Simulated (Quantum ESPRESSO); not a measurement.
# AlAs (F-43m): a worked LO-TO splitting

Wanted: the LO mode of AlAs (F-43m) from the TO mode and the field response.

Calculated with Quantum ESPRESSO 7.5; DFT LDA, scalar-relativistic, plane waves, PseudoDojo norm-conserving pseudopotentials.

### Step 1. Set-up

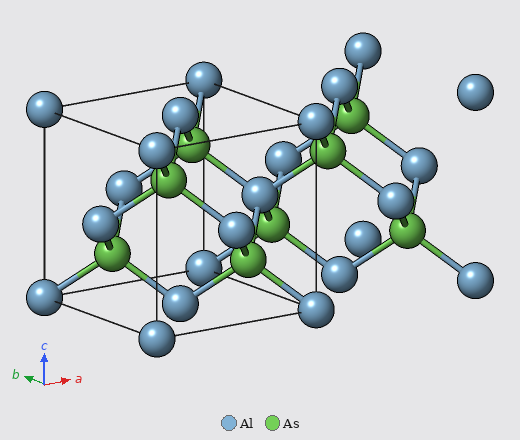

The cell as given, from a free direction (aluminium light blue, arsenic green). 2×1×1 cells are drawn. This picture shows the conventional cell, with its axes. Bonds to atoms that aren't drawn are left out. Some periodic images of atoms are drawn too.

As a file:

```
CELL_PARAMETERS angstrom
-2.81134 0.00000 2.81134
0.00000 2.81134 2.81134
-2.81134 2.81134 0.00000
ATOMIC_POSITIONS crystal
Al 0.00000 0.00000 0.00000
As 0.25000 0.25000 0.25000
```

This is the cell after its relaxation at this level of theory, not the database cell from which that began.

### Step 2. What the response run gave

A linear-response run on the relaxed cell, with the response to an electric field; only its zone-centre results are used. Cutoff 80 Ry, k mesh 12×12×12.

The program printed:

```text
[banners, grids, parts of the stress and lines that vanish by symmetry left out]
Program PHONON v.7.5
     Reading xml data from directory:

[...]
Exchange-correlation= PW
                           (   1   4   0   0   0   0   0)
[...]
kinetic-energy cut-off    =      80.0000  Ry
     charge density cut-off    =     320.0000  Ry
     convergence threshold     =      1.0E-18
[...]
Exchange-correlation= PW
                           (   1   4   0   0   0   0   0)
[...]
q = (   0.0000000   0.0000000   0.0000000 )
     25 Sym.Ops. (with q -> -q+G )
     G cutoff =  457.5578  (  29003 G-vectors)     FFT grid: ( 45, 45, 45)
     number of k points=    72
[...]
Mode symmetry, T_d (-43m)  point group:
[...]
Dielectric constant
[...]
End of electric fields calculation
          Dielectric constant in cartesian axis
          (       9.449543992      -0.000000000      -0.000000000 )
          (      -0.000000000       9.449543992       0.000000000 )
          (      -0.000000000       0.000000000       9.449543992 )
          Effective charges (d Force / dE) in cartesian axis without acoustic sum rule applied (asr)
           atom    1  Al    Mean Z*:        2.12958
      Ex  (        2.12958        0.00000        0.00000 )
      Ey  (       -0.00000        2.12958        0.00000 )
      Ez  (        0.00000        0.00000        2.12958 )
           atom    2  As    Mean Z*:       -2.13634
      Ex  (       -2.13634        0.00000        0.00000 )
      Ey  (        0.00000       -2.13634        0.00000 )
      Ez  (        0.00000        0.00000       -2.13634 )
          Effective charges Sum: Mean:       -0.00676
[...]
Effective charges (d Force / dE) in cartesian axis with asr applied:
           atom    1  Al    Mean Z*:        2.13296
[...]
atom    2  As    Mean Z*:       -2.13296
[...]
Representation #   1 modes #   1   2   3
[...]
End of self-consistent calculation
     Convergence has been achieved
     Representation #   2 modes #   4   5   6
[...]
End of self-consistent calculation
     Convergence has been achieved
[...]
Dielectric constant in cartesian axis
          (       9.449543992      -0.000000000      -0.000000000 )
          (      -0.000000000       9.449543992       0.000000000 )
          (      -0.000000000       0.000000000       9.449543992 )
          Effective charges (d Force / dE) in cartesian axis without acoustic sum rule applied (asr)
           atom    1  Al    Mean Z*:        2.12958
      Ex  (        2.12958        0.00000        0.00000 )
      Ey  (       -0.00000        2.12958        0.00000 )
      Ez  (        0.00000        0.00000        2.12958 )
           atom    2  As    Mean Z*:       -2.13634
      Ex  (       -2.13634        0.00000        0.00000 )
      Ey  (        0.00000       -2.13634        0.00000 )
      Ez  (        0.00000        0.00000       -2.13634 )
          Effective charges Sum: Mean:       -0.00676
[...]
Effective charges (d Force / dE) in cartesian axis with asr applied:
           atom    1  Al    Mean Z*:        2.13296
[...]
atom    2  As    Mean Z*:       -2.13296
[...]
q = (    0.000000000   0.000000000   0.000000000 )
[...]
freq (    1) =       0.123482 [THz] =       4.118913 [cm-1]
     freq (    2) =       0.123482 [THz] =       4.118913 [cm-1]
     freq (    3) =       0.123482 [THz] =       4.118913 [cm-1]
     freq (    4) =      10.769297 [THz] =     359.225071 [cm-1]
     freq (    5) =      10.769297 [THz] =     359.225071 [cm-1]
     freq (    6) =      10.769297 [THz] =     359.225071 [cm-1]
[...]
Mode symmetry, T_d (-43m)  point group:
     freq (   1-   3) =          4.1  [cm-1]   --> T_2  G_15 P_4   I+R
     freq (   4-   6) =        359.2  [cm-1]   --> T_2  G_15 P_4   I+R

   JOB DONE.
```

```tsv
quantity	value
cell volume Ω (Å³)	44.440
mass of Al (u)	26.982
mass of As (u)	74.922
Born charge of Al, raw (e)	2.130
Born charge of As, raw (e)	-2.136
ε∞	9.450
ω(TO) after the sum rule (cm⁻¹)	359.2
```

### Step 3. The calculation

The charges must sum to zero over the cell; taking off their mean, -0.003 e, leaves Z* = 2.133 e on Al. In the polar mode Al moves against As, so the reduced mass is μ = 26.98 × 74.92 / 101.90 = 19.837 u.

A longitudinal wave builds up a field that adds to the restoring force: ω(LO)² = ω(TO)² + 4π Z*² / (μ Ω ε∞), in Hartree atomic units. With μ = 36161 electron masses and Ω = 299.89 bohr³ the second term is 5.5789e-07 Ha², or 26873 cm⁻² (1 Ha = 219474.6 cm⁻¹).

So ω(LO) = √(129032 + 26873) = 394.8 cm⁻¹, and by the Lyddane-Sachs-Teller relation ε₀ = ε∞ (ω(LO)/ω(TO))² = 11.42.

### Step 4. Check against the program

The analysis program adds the same non-analytic term to the full matrix, here for q along (1 0 0).

The program printed:

```text
[banner, memory and clock lines left out]
Program DYNMAT v.7.5

     Reading Dynamical Matrix from file g.dyn
     ...Force constants read
     ...epsilon and Z* read

     Polarizability (A^3 units)
     multiply by 0.262019 for Clausius-Mossotti correction
        29.881017   -0.000000   -0.000000
        -0.000000   29.881017    0.000000
        -0.000000    0.000000   29.881017

     IR activities are in (D/A)^2/amu units

# mode   [cm-1]    [THz]      IR
    1     -0.00   -0.0000    0.0000
    2      0.00    0.0000    0.0000
    3      0.00    0.0000    0.0000
    4    359.21   10.7689    5.2911
    5    359.21   10.7689    5.2911
    6    394.85   11.8373    5.2911
```

ε₀ comes from the program's run without a direction of q.

```tsv
quantity	by hand	program
ω(LO) (cm⁻¹)	394.8	394.9
ε₀	11.42	11.42
```

### Step 5. What came out

| Property | Result |
| --- | --- |
| TO mode | 359.2 cm⁻¹ |
| LO mode | 394.9 cm⁻¹ |
| static dielectric constant | 11.42 |

The LO mode of AlAs (F-43m) lies at 395 cm⁻¹, 36 cm⁻¹ above the TO mode; the formula meets the program within 0.1 cm⁻¹, as it must for a cubic crystal with one polar mode. ω(LO)² − ω(TO)² goes with Z*²/ε∞: an error of 5 % in ε∞ would move the LO mode by 1.6 cm⁻¹, and semilocal functionals tend to overestimate ε∞. These are harmonic values at zero temperature, at the volume of this functional, for the structure held cubic; stability elsewhere in the zone is no part of this calculation.

Wall times in the study that this comes from, which may hold more runs than are used here (LDA, AlAs, 2 atoms, k-mesh 12×12×12, cutoff 80 Ry), on shared hosts:

| program | run | hardware | runs | wall time |
| --- | --- | --- | --- | --- |
| Quantum ESPRESSO's pw.x | SCF | 8 MPI ranks of Intel Xeon at 2.70GHz | 1 | 16 s |
| Quantum ESPRESSO's ph.x | phonons by linear response | 8 MPI ranks of Intel Xeon at 2.70GHz | 1 | 3.8 min |
| Quantum ESPRESSO's dynmat.x | zone-centre modes, IR and Raman | 1 thread of Intel Xeon at 2.70GHz | 2 | 0.72 to 0.75 s each |

Each time is that of one step. Some steps read the files of earlier runs, which need not all be listed here.

[Host names and launcher messages were left out of these logs when they were recorded.]

[Logs are printed without paths, hosts, clocks, repeated set-up lines and the standing remarks that a program may print on its own settings, such as how far it seeks lower states.]

[Hosts, paths, dates, database ids (printed as entryN), source tags and the programs' standing remarks are cut or masked in the printed files.]
